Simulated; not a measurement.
**The AlN/GaN superlattice along [001]: levels across the interface**

Wanted: how the levels line up in the AlN/GaN superlattice along [001].

Main program and level: unnamed code; DFT, LDA, plane-wave PAW, default files, scalar-relativistic.

## Step 1: The structure

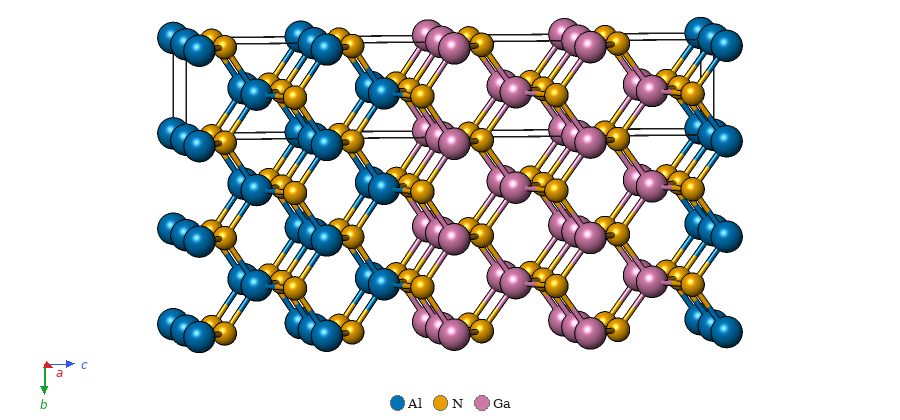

The cell as given, from the side, with the c axis across the page (aluminium blue, nitrogen orange, gallium pink). 2×3×1 cells are drawn. Some periodic images of atoms are drawn too.

The cell holds 16 atoms: 4 Al, 8 N and 4 Ga. Its edges and angles: a = 3.162 Å, b = 3.162 Å, c = 17.597 Å, α = 90.0°, β = 90.0°, γ = 90.0°. It derives from AlN and GaN. How the cell was made: superlattice; lower half AlN; upper half GaN; 8 atomic planes a side; in-plane lattice 4.4722 Å as the cubic edge; in-plane lattice (Å): 4.4722. The structure's axis is c.

As a file:

```xyz
16
Lattice="3.1624 0.0000 0.0000 0.0000 3.1624 0.0000 0.0000 0.0000 17.5971" Properties=species:S:1:pos:R:3 pbc="T T T"
Al    0.0000    0.0000    0.0000
N     1.5812    0.0000    1.0633
Al    1.5812    1.5812    2.1267
N     0.0000    1.5812    3.1900
Al    0.0000    0.0000    4.2533
N     1.5812    0.0000    5.3166
Al    1.5812    1.5812    6.3800
N     0.0000    1.5812    7.4433
Ga    0.0000    0.0000    8.5066
N     1.5812    0.0000    9.6429
Ga    1.5812    1.5812   10.7792
N     0.0000    1.5812   11.9155
Ga    0.0000    0.0000   13.0518
N     1.5812    0.0000   14.1881
Ga    1.5812    1.5812   15.3244
N     0.0000    1.5812   16.4608
```

## Step 2: Relaxing the atoms

Atoms near a foreign or missing neighbour move off the ideal sites, so they are relaxed first.

input.yaml

```yaml
crystal:
  lattice:
    - [3.1623566695, 0.0, 0.0]
    - [0.0, 3.1623566695, 0.0]
    - [0.0, 0.0, 17.597061163]
  atoms:
    - { symbol: Al, position: [0.0, 0.0, 0.0] }
    - { symbol: "N", position: [0.5, 0.0, 0.0604262901] }
    - { symbol: Al, position: [0.5, 0.5, 0.1208525802] }
    - { symbol: "N", position: [0.0, 0.5, 0.1812788703] }
    - { symbol: Al, position: [0.0, 0.0, 0.2417051604] }
    - { symbol: "N", position: [0.5, 0.0, 0.3021314504] }
    - { symbol: Al, position: [0.5, 0.5, 0.3625577405] }
    - { symbol: "N", position: [0.0, 0.5, 0.4229840306] }
    - { symbol: Ga, position: [0.0, 0.0, 0.4834103207] }
    - { symbol: "N", position: [0.5, 0.0, 0.5479840306] }
    - { symbol: Ga, position: [0.5, 0.5, 0.6125577405] }
    - { symbol: "N", position: [0.0, 0.5, 0.6771314504] }
    - { symbol: Ga, position: [0.0, 0.0, 0.7417051604] }
    - { symbol: "N", position: [0.5, 0.0, 0.8062788703] }
    - { symbol: Ga, position: [0.5, 0.5, 0.8708525802] }
    - { symbol: "N", position: [0.0, 0.5, 0.9354262901] }
kpoints:
  mp_grid: { grid: [8, 8, 2] }
scf:
  occupations: { method: fermi_dirac, width: 0.02 }
  n_extra_bands: 16
hamiltonian:
  xc: lda
  pseudopotentials: { kind: paw }
output:
  forces: true
relax:
  f_tol: 0.03
  max_steps: 40
  cell: { fix: [a, b, angles] }
```

The run is started by

```sh
> dft run input.yaml --threads 3 --pin off --max-ram 8192MiB --backend cpu --events-out ev --progress --plain --runs-dir out
```

Numbers of over 12 decimals in the logs are rounded to 6 here.

What it wrote:

```text
scf.n_extra_bands = 16 over 52 filled bands (N_el = 104.0): the run solves 68 bands
Engine: dft, x86_64-unknown-linux-gnu
Pseudopotentials: kind: paw
Pseudopotential: Al, paw, valence charge 3, recommended cutoff 420 eV (normal), Al.paw
Pseudopotential: N, paw, valence charge 5, recommended cutoff 420 eV (normal), N.paw
Pseudopotential: Ga, paw, valence charge 13, recommended cutoff 420 eV (normal), Ga.paw
Functional definition: SPW92
  exchange = slater_x
  correlation = pw_c
Crystal: 16 atoms, lattice volume = 175.979 Å³
Basis set: ecut = 420 eV, 3459 PW (Γ)
Bands: 68, of which v1, the nominal top of the filled ones, is band 52 counted from 1 (51 counted from 0)
Symmetry: 4 space group operations
Space group: Pmm2 (ITA 25), of the structure as read, at distance tolerance 5.6e-5 Å
k-points: 50 of 128
Non-local potential: Al, projectors of the file, l = 0: 2, l = 1: 2, l = 2: 1
Non-local potential: N, projectors of the file, l = 0: 2, l = 1: 2, l = 2: 1
Non-local potential: Ga, projectors of the file, l = 0: 2, l = 1: 2, l = 2: 3, l = 3: 1
PAW form: soft (Blöchl's): semilocal exchange-correlation on the pseudo side does not see the compensation charge
PAW frozen core: Al, regenerated for the run's functional, and the local potential with it (the file was generated under x = pbe(κ = 0.804, μ = 0.219515), c = pbe(β = 0.066725))
PAW frozen core: N, regenerated for the run's functional, and the local potential with it (the file was generated under x = pbe(κ = 0.804, μ = 0.219515), c = pbe(β = 0.066725))
PAW frozen core: Ga, regenerated for the run's functional, and the local potential with it (the file was generated under x = pbe(κ = 0.804, μ = 0.219515), c = pbe(β = 0.066725))
PAW one-centre angular grid: Al, 110 points (default); XC on 64 Gauss nodes
PAW one-centre angular grid: N, 110 points (default); XC on 64 Gauss nodes
PAW one-centre angular grid: Ga, 590 points (default); XC on 64 Gauss nodes
Initial density: superposition of atomic densities (neutral atoms: chi_scale 0, normalization atom), corrected by the library's trained network
Initial wavefunctions: pseudopotential atomic-orbital guess
Functional: x = slater, c = lda
SCF iter   1: F=—  HF=-19887.408924 eV  |F-HF|=—  |Δ(HF+E_count)|=         —  Δρ=1.11e-2  dr2=2.76e-1  ethr=1.77e-3  ⟨swp⟩=6.5  Hψ=14111  notcnv=0  defer=146
preconditioner: auto → Resta (q_TF=auto, 2.499 Å⁻¹)  ε∞=4.4  [insulator: Δε(μ)=2.387 eV  Ē_g=15.474 eV  σ=0.020 eV  W_gap=1.00  n_scr=48 (ndim 8)  ℏωp=28.5 eV  f_vac=0.000  D(μ)=0.00/eV (n_scr^D=0)  ε∞_Penn≈4.4]
SCF iter   2: F=—  HF=-19887.347405 eV  |F-HF|=—  |Δ(HF+E_count)|=   6.15e-2  Δρ=4.46e-3  dr2=6.59e-2  ethr=2.65e-4  ⟨swp⟩=2.1  Hψ=4469  notcnv=0  defer=439
SCF iter   3: F=—  HF=-19887.332566 eV  |F-HF|=—  |Δ(HF+E_count)|=   1.48e-2  Δρ=1.34e-3  dr2=8.81e-3  ethr=6.34e-5  ⟨swp⟩=2.0  Hψ=4524  notcnv=0  defer=439
SCF iter   4: F=—  HF=-19887.330856 eV  |F-HF|=—  |Δ(HF+E_count)|=   1.71e-3  Δρ=5.55e-4  dr2=2.69e-3  ethr=8.47e-6  ⟨swp⟩=2.0  Hψ=5810  notcnv=0  defer=439
SCF iter   5: F=—  HF=-19887.330078 eV  |F-HF|=—  |Δ(HF+E_count)|=   7.79e-4  Δρ=2.95e-4  dr2=3.30e-4  ethr=2.59e-6  ⟨swp⟩=2.0  Hψ=5563  notcnv=0  defer=439
SCF iter   6: F=—  HF=-19887.329986 eV  |F-HF|=—  |Δ(HF+E_count)|=   9.12e-5  Δρ=5.97e-5  dr2=9.87e-6  ethr=3.17e-7  ⟨swp⟩=1.7  Hψ=3629  notcnv=0  defer=435
SCF iter   7: F=—  HF=-19887.330018 eV  |F-HF|=—  |Δ(HF+E_count)|=   3.19e-5  Δρ=1.57e-5  dr2=3.23e-7  ethr=9.49e-9  ⟨swp⟩=2.0  Hψ=5733  notcnv=0  defer=435
SCF iter   8: F=—  HF=-19887.330018 eV  |F-HF|=—  |Δ(HF+E_count)|=   2.32e-8  Δρ=9.31e-6  dr2=8.87e-8  ethr=9.62e-11  ⟨swp⟩=4.2  Hψ=11430  notcnv=0
SCF iter   9: F=-19887.330018 eV  HF=-19887.330018 eV  |F-HF|=4.97e-9  |Δ(HF+E_count)|=   1.00e-7  Δρ=2.01e-6  dr2=7.61e-9  ethr=8.53e-11  ⟨swp⟩=4.0  Hψ=11308  notcnv=0
SCF 1 converged in 9 iterations: F = -19887.330018 eV  dr2 = 7.61e-9
  greatest PAW one-centre occupation: 0.996 electrons in one spin orbital (limit 2), on the Ga atom at site 8 (counted from 0), in its partial waves of l = 2
relax step   1: F+E_penalty+E_count = -19887.33001822 eV  Δ(F+E_penalty+E_count) = +0.000e0 eV  max|allowed force component| = 1.099e0 eV/Å  Δτ_max = 0.0000 Å  P = -6.325 GPa  Ω = 175.979 Å³  fix = [a, b, alpha, beta, gamma]  reactions: a -7.028, b -6.652 GPa  (9 SCF iters, dr2 threshold 1.00e-7 eV, accepted)
Crystal: 16 atoms, lattice volume = 173.820 Å³
Basis set: ecut = 420 eV, 3427 PW (Γ)
Initial density: handed on by an earlier stage of this run
Initial wavefunctions: those handed on with the density
iter 1 solved again at ethr=3.88e-5 eV; its pass at ethr=3.10e-3 eV (dr2=4.04e-2 eV) is discarded
SCF iter   1: F=—  HF=-19887.468521 eV  |F-HF|=—  |Δ(HF+E_count)|=         —  Δρ=5.95e-3  dr2=4.14e-2  ethr=3.88e-5  ⟨swp⟩=4.1  Hψ=14872  notcnv=0
preconditioner: auto → Resta (q_TF=auto, 2.504 Å⁻¹)  ε∞=4.4  [insulator: Δε(μ)=2.575 eV  Ē_g=15.572 eV  σ=0.020 eV  W_gap=1.00  n_scr=48 (ndim 8)  ℏωp=28.7 eV  f_vac=0.000  D(μ)=0.00/eV (n_scr^D=0)  ε∞_Penn≈4.4]
SCF iter   2: F=—  HF=-19887.458329 eV  |F-HF|=—  |Δ(HF+E_count)|=   1.02e-2  Δρ=2.79e-3  dr2=9.11e-3  ethr=3.88e-5  ⟨swp⟩=2.8  Hψ=5966  notcnv=0
SCF iter   3: F=—  HF=-19887.455895 eV  |F-HF|=—  |Δ(HF+E_count)|=   2.43e-3  Δρ=4.10e-4  dr2=3.26e-4  ethr=8.76e-6  ⟨swp⟩=2.6  Hψ=6500  notcnv=0
SCF iter   4: F=—  HF=-19887.455898 eV  |F-HF|=—  |Δ(HF+E_count)|=   3.15e-6  Δρ=2.05e-4  dr2=8.49e-5  ethr=3.14e-7  ⟨swp⟩=2.1  Hψ=5824  notcnv=0
SCF iter   5: F=—  HF=-19887.455853 eV  |F-HF|=—  |Δ(HF+E_count)|=   4.55e-5  Δρ=6.38e-5  dr2=2.38e-5  ethr=8.16e-8  ⟨swp⟩=2.0  Hψ=5587  notcnv=0
SCF iter   6: F=—  HF=-19887.455848 eV  |F-HF|=—  |Δ(HF+E_count)|=   4.98e-6  Δρ=1.75e-5  dr2=3.63e-6  ethr=2.29e-8  ⟨swp⟩=2.7  Hψ=5599  notcnv=0
SCF iter   7: F=-19887.455847 eV  HF=-19887.455847 eV  |F-HF|=1.75e-7  |Δ(HF+E_count)|=   7.08e-7  Δρ=6.64e-6  dr2=1.92e-7  ethr=1.54e-9  ⟨swp⟩=4.0  Hψ=9523  notcnv=0
SCF 2 converged in 7 iterations: F = -19887.455847 eV  dr2 = 1.92e-7
relax step   2: F+E_penalty+E_count = -19887.45584672 eV  Δ(F+E_penalty+E_count) = -1.258e-1 eV  max|allowed force component| = 4.867e-1 eV/Å  Δτ_max = 0.0372 Å  P = -4.104 GPa  Ω = 173.820 Å³  energy of the carried Pulay correction = +8.775e-3 eV  fix = [a, b, alpha, beta, gamma]  reactions: a -5.244, b -5.142 GPa  (7 SCF iters, dr2 threshold 1.60e-6 eV, accepted)
Crystal: 16 atoms, lattice volume = 172.544 Å³
Basis set: ecut = 420 eV, 3425 PW (Γ)
iter 1 solved again at ethr=1.55e-5 eV; its pass at ethr=3.10e-3 eV (dr2=1.61e-2 eV) is discarded
[...]
SCF iter   6: F=-19887.483572 eV  HF=-19887.483574 eV  |F-HF|=1.40e-6  |Δ(HF+E_count)|=   2.30e-6  Δρ=1.35e-5  dr2=1.55e-6  ethr=1.54e-9  ⟨swp⟩=2.9  Hψ=12859  notcnv=0
SCF 3 converged in 6 iterations: F = -19887.483572 eV  dr2 = 1.55e-6
relax step   3: F+E_penalty+E_count = -19887.48357222 eV  Δ(F+E_penalty+E_count) = -2.773e-2 eV  max|allowed force component| = 1.341e-2 eV/Å  Δτ_max = 0.0215 Å  P = -2.719 GPa  Ω = 172.544 Å³  energy of the carried Pulay correction = +1.401e-2 eV  fix = [a, b, alpha, beta, gamma]  reactions: a -4.077, b -4.069 GPa  (6 SCF iters, dr2 threshold 1.60e-6 eV, accepted)
[...]
relax step   4: F+E_penalty+E_count = -19887.47168147 eV  Δ(F+E_penalty+E_count) = +1.189e-2 eV  max|allowed force component| = 1.351e-2 eV/Å  Δτ_max = 0.0000 Å  P = -2.827 GPa  Ω = 172.544 Å³  fix = [a, b, alpha, beta, gamma]  reactions: a -4.149, b -4.143 GPa  stress off target by 1.88e-1 GPa on what of the cell is left free  SCF on the basis re-selected at this cell (its energy is not comparable with the rows above)  (7 SCF iters)
[...]
relax step   5: F+E_penalty+E_count = -19887.47228399 eV  Δ(F+E_penalty+E_count) = -6.025e-4 eV  max|allowed force component| = 1.131e-3 eV/Å  Δτ_max = 0.0012 Å  P = -2.688 GPa  Ω = 172.420 Å³  energy of the carried Pulay correction = +5.140e-4 eV  fix = [a, b, alpha, beta, gamma]  reactions: a -4.033, b -4.033 GPa  (6 SCF iters, dr2 threshold 8.81e-8 eV, accepted)
iter 1 solved again at ethr=3.37e-8 eV; its pass at ethr=3.10e-3 eV (dr2=3.51e-5 eV) is discarded
SCF iter   1: F=—  HF=-19887.471594 eV  |F-HF|=—  |Δ(HF+E_count)|=         —  Δρ=8.27e-6  dr2=1.69e-8  ethr=3.37e-8  ⟨swp⟩=4.5  Hψ=24388  notcnv=0
preconditioner: auto → Resta (q_TF=auto, 2.508 Å⁻¹)  ε∞=4.4  [insulator: Δε(μ)=2.651 eV  Ē_g=15.642 eV  σ=0.020 eV  W_gap=1.00  n_scr=48 (ndim 8)  ℏωp=28.8 eV  f_vac=0.000  D(μ)=0.00/eV (n_scr^D=0)  ε∞_Penn≈4.4]
SCF iter   2: F=—  HF=-19887.471627 eV  |F-HF|=—  |Δ(HF+E_count)|=   3.33e-5  Δρ=4.20e-6  dr2=4.00e-9  ethr=1.63e-11  ⟨swp⟩=2.0  Hψ=5967  notcnv=0
SCF iter   3: F=—  HF=-19887.471627 eV  |F-HF|=—  |Δ(HF+E_count)|=   3.55e-9  Δρ=7.38e-7  dr2=1.91e-10  ethr=3.84e-12  ⟨swp⟩=2.9  Hψ=6176  notcnv=0
iter 4 did not close the SCF: its close was put off for the readings that it lacked (scf_convergence_deferred on its scf_iter line)
SCF iter   4: F=-19887.471627 eV  HF=-19887.471627 eV  |F-HF|=7.28e-11  |Δ(HF+E_count)|=  7.28e-12  Δρ=1.69e-7  dr2=4.83e-11  ethr=1.00e-12  ⟨swp⟩=2.0  Hψ=4715  notcnv=0
iter 5 did not close the SCF: its close was put off for the readings that it lacked (scf_convergence_deferred on its scf_iter line)
SCF iter   5: F=-19887.471627 eV  HF=-19887.471627 eV  |F-HF|=7.28e-12  |Δ(HF+E_count)|=  2.55e-11  Δρ=4.17e-8  dr2=1.36e-11  ethr=1.00e-12  ⟨swp⟩=1.0  Hψ=3400  notcnv=0
iter 6 did not close the SCF: its close was put off for the readings that it lacked (scf_convergence_deferred on its scf_iter line)
SCF iter   6: F=-19887.471627 eV  HF=-19887.471627 eV  |F-HF|=3.64e-12  |Δ(HF+E_count)|=    0.00e0  Δρ=1.25e-8  dr2=1.41e-12  ethr=1.00e-12  ⟨swp⟩=1.0  Hψ=3400  notcnv=0
iter 7 did not close the SCF: its close was put off for the readings that it lacked (scf_convergence_deferred on its scf_iter line)
SCF iter   7: F=-19887.471627 eV  HF=-19887.471627 eV  |F-HF|=3.64e-12  |Δ(HF+E_count)|=    0.00e0  Δρ=4.47e-9  dr2=7.49e-14  ethr=1.00e-12  ⟨swp⟩=1.0  Hψ=3400  notcnv=0
SCF iter   8: F=-19887.471627 eV  HF=-19887.471627 eV  |F-HF|=7.28e-12  |Δ(HF+E_count)|=  3.64e-12  Δρ=1.72e-9  dr2=6.54e-15  ethr=1.00e-12  ⟨swp⟩=1.0  Hψ=7000  notcnv=0
SCF 6 converged in 8 iterations: F = -19887.471627 eV  dr2 = 6.54e-15
relax step   6: F+E_penalty+E_count = -19887.47162713 eV  Δ(F+E_penalty+E_count) = +6.569e-4 eV  max|allowed force component| = 1.142e-3 eV/Å  Δτ_max = 0.0000 Å  P = -2.691 GPa  Ω = 172.420 Å³  fix = [a, b, alpha, beta, gamma]  reactions: a -4.034, b -4.034 GPa  stress off target by 5.83e-3 GPa on what of the cell is left free  SCF on the basis re-selected at this cell (its energy is not comparable with the rows above)  (8 SCF iters)
basis re-selected at this cell: Δ(F+E_penalty+E_count) = +6.569e-4 eV, ΔP = -0.003 GPa vs the last step (what re-selecting the basis moved, of the pressure what is left beyond the Pulay correction that the steps carried, after the strain that the cell walked since its last selection, with what the two solves' SCF thresholds leave and, on support functions, any second-order correction that the steps lacked; it is no m [...]
SCF converged after 8 iterations
Free energy (F): -19887.471627 eV
Harris-Foulkes:  -19887.471627 eV  (|F-HF|=7.28e-12)
Internal energy: -19887.471627 eV  (E = F + TS)
E sigma→0 (E₀):  -19887.471627 eV
Fermi energy:    9.739958 eV
--- Per-component energies (eV) ---
  E_band       = -13.210206
  E_kinetic    = 1625.305421
  E_local      = -18017.141228  (includes V_loc(G=0)·N_el)
  E_nonlocal   = 2140.321482
  E_hartree    = 8533.890864
  E_xc         = -914.473942
  E_vxc        = -968.106048  (∫ρ·V_xc dr)
  E_paw        = -10387.669940  (= ΣΔE_a)
  E_vpaw       = -1861.371997  (= ΣTr[D̂ρ^β])
  E_aug_tail   = 0.000431  (compensation charges beyond the density's cutoff)
  E_ewald      = -2875.481852
  E_core_change = 7.777138  (= ΣΔE_core)
  E_smearing   = -0.000000  (= −TS)
  E_closure    = 0.000000  (closes the sum)
  Σ components = -19887.471627   (vs F -19887.471627, Δ=0.00e0)
--- Forces (eV/Å), atoms counted from 1 ---
  atom   1  Al     0.00000000     0.00000000     0.00024417
  atom   2  N      0.00000000     0.00000000    -0.00086621
  atom   3  Al     0.00000000     0.00000000     0.00014289
  atom   4  N      0.00000000     0.00000000    -0.00010970
  atom   5  Al     0.00000000     0.00000000    -0.00037699
  atom   6  N      0.00000000     0.00000000     0.00075275
  atom   7  Al     0.00000000     0.00000000    -0.00011655
  atom   8  N      0.00000000     0.00000000    -0.00066882
  atom   9  Ga     0.00000000     0.00000000     0.00107864
  atom  10  N      0.00000000     0.00000000    -0.00100633
  atom  11  Ga     0.00000000     0.00000000    -0.00000043
  atom  12  N      0.00000000     0.00000000     0.00010041
  atom  13  Ga     0.00000000     0.00000000     0.00014328
  atom  14  N      0.00000000     0.00000000     0.00114224
  atom  15  Ga     0.00000000     0.00000000    -0.00097799
  atom  16  N      0.00000000     0.00000000     0.00051822
  max |Σ_I F_I| component: 4.07e-7 eV/Å
--- Stress (GPa, compression-positive) ---
       -4.033844       0.000000       0.000000
        0.000000      -4.033641       0.000000
        0.000000       0.000000      -0.005825
  P = ⅓ Tr σ = -2.6911 GPa (-26.911 kbar)
--- Relaxed structure (4 steps of the walk, 4 accepted, 2 SCFs on fresh bases) ---
  F+E_penalty+E_count = -19887.47162713 eV   max|allowed force component| = 1.142e-3 eV/Å   (the final SCF, on the basis selected at the relaxed cell)
  cell:  # Å, volume = 172.4199 Å³
    - [3.1623566695, 0.0, 0.0]
    - [0.0, 3.1623566695, 0.0]
    - [0.0, 0.0, 17.241126]
  atoms:
    - { symbol: Al, position: [0.0, 0.0, -0.00275679] }
    - { symbol: N, position: [0.500000, 0.0, 0.057798] }
    - { symbol: Al, position: [0.500000, 0.500000, 0.118502] }
    - { symbol: N, position: [0.0, 0.500000, 0.179208] }
    - { symbol: Al, position: [0.0, 0.0, 0.239913] }
    - { symbol: N, position: [0.500000, 0.0, 0.300616] }
    - { symbol: Al, position: [0.500000, 0.500000, 0.361168] }
    - { symbol: N, position: [0.0, 0.500000, 0.421174] }
    - { symbol: Ga, position: [0.0, 0.0, 0.486072] }
    - { symbol: N, position: [0.500000, 0.0, 0.550564] }
    - { symbol: Ga, position: [0.500000, 0.500000, 0.614875] }
    - { symbol: N, position: [0.0, 0.500000, 0.679203] }
    - { symbol: Ga, position: [0.0, 0.0, 0.743531] }
    - { symbol: N, position: [0.500000, 0.0, 0.807843] }
    - { symbol: Ga, position: [0.500000, 0.500000, 0.872336] }
    - { symbol: N, position: [0.0, 0.500000, 0.937236] }
```

Wall time 1.8 min (3 threads of Intel Xeon at 2.80GHz (Skylake/Cascade Lake), shared host); peak memory 0.81 GiB.

The steps of the relaxation:

```
step  energy less that of the first step (eV)  largest force component (eV/Å)  pressure (GPa)  volume (Å³)
   1                                   0.0000                          1.0993           -6.32       175.98
   2                                  -0.1258                          0.4867           -4.10       173.82
   3                                  -0.1536                          0.0134           -2.72       172.54
  4*                                  -0.1417                          0.0135           -2.83       172.54
   5                                  -0.1423                          0.0011           -2.69       172.42
  6*                                  -0.1416                          0.0011           -2.69       172.42
```

Relaxation steps marked * repeat the geometry before them on a plane-wave basis chosen anew for their cell, so energy and pressure can jump there.

Forces are held to the 4 operations that the run works with; a distortion that breaks them can't arise in this run.

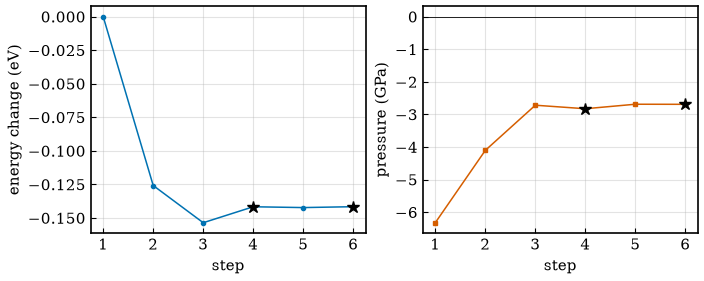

Energy and pressure along the relaxation. Stars mark steps on a basis chosen anew.

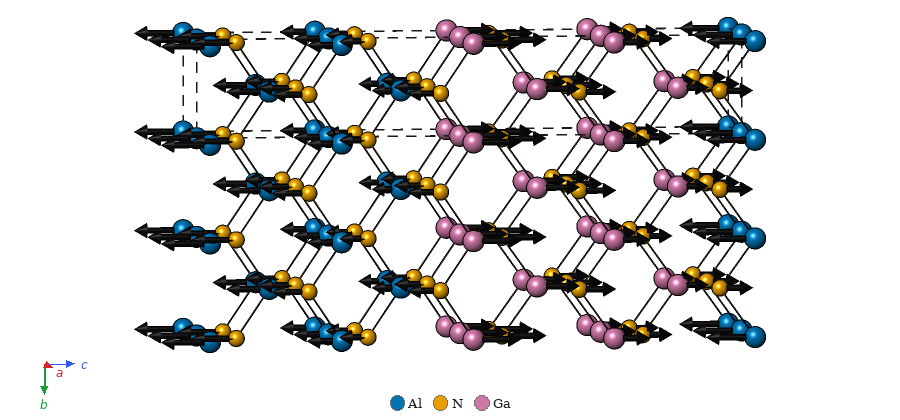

Displacements in the relaxation, exaggerated, measured against the changing cell; the longest in the cell stands for 0.05 Å. 2×3×1 cells are drawn. Some periodic images of atoms are drawn too.

```csv
cell as run,before,after,change
a (Å),3.162,3.162,+0.0 %
b (Å),3.162,3.162,+0.0 %
c (Å),17.597,17.241,-2.0 %
volume (Å³/atom),11.00,10.78,-2.0 %
```

The atoms that moved most (Å, as changes of fractional coordinates times the final cell):

```
atom     dx     dy      dz  length
 Al1  0.000  0.000  -0.048   0.048
 Ga9  0.000  0.000   0.046   0.046
  N2  0.000  0.000  -0.045   0.045
 N10  0.000  0.000   0.044   0.044
 Al3  0.000  0.000  -0.041   0.041
Ga11  0.000  0.000   0.040   0.040
 N12  0.000  0.000   0.036   0.036
  N4  0.000  0.000  -0.036   0.036
```

Final coordinates:

```cif
data_structure
_symmetry_space_group_name_H-M 'P 1'
_symmetry_Int_Tables_number 1
_cell_length_a 3.1624
_cell_length_b 3.1624
_cell_length_c 17.2411
_cell_angle_alpha 90.000
_cell_angle_beta 90.000
_cell_angle_gamma 90.000
_cell_volume 172.42
loop_
_atom_site_label
_atom_site_type_symbol
_atom_site_fract_x
_atom_site_fract_y
_atom_site_fract_z
_atom_site_occupancy
Al1 Al 0.00000 0.00000 0.99724 1
N2 N 0.50000 0.00000 0.05780 1
Al3 Al 0.50000 0.50000 0.11850 1
N4 N 0.00000 0.50000 0.17921 1
Al5 Al 0.00000 0.00000 0.23991 1
N6 N 0.50000 0.00000 0.30062 1
Al7 Al 0.50000 0.50000 0.36117 1
N8 N 0.00000 0.50000 0.42117 1
Ga9 Ga 0.00000 0.00000 0.48607 1
N10 N 0.50000 0.00000 0.55056 1
Ga11 Ga 0.50000 0.50000 0.61487 1
N12 N 0.00000 0.50000 0.67920 1
Ga13 Ga 0.00000 0.00000 0.74353 1
N14 N 0.50000 0.00000 0.80784 1
Ga15 Ga 0.50000 0.50000 0.87234 1
N16 N 0.00000 0.50000 0.93724 1
```

Numbers from this step:

* free energy: -19887.4716 eV
* Fermi energy: 9.740 eV
* gap by band count: 2.651 eV
* symmetry operations: 4
* pressure: -2.691 GPa

The relaxation ends with a largest force component of 0.0011 eV/Å.

(Continued in part 2 of 3.)

[Logs are printed without paths, hosts, clocks, repeated set-up lines and the standing remarks that a program may print on its own settings, such as how far it seeks lower states.]

[Hosts, paths, dates, database ids (printed as entryN), source tags and the programs' standing remarks are cut or masked in the printed files.]

[Maps of the electrostatic potential energy from the program leave out the sawtooth potential of an applied field or a dipole correction, so their vacuum need not be flat; work functions include it.]
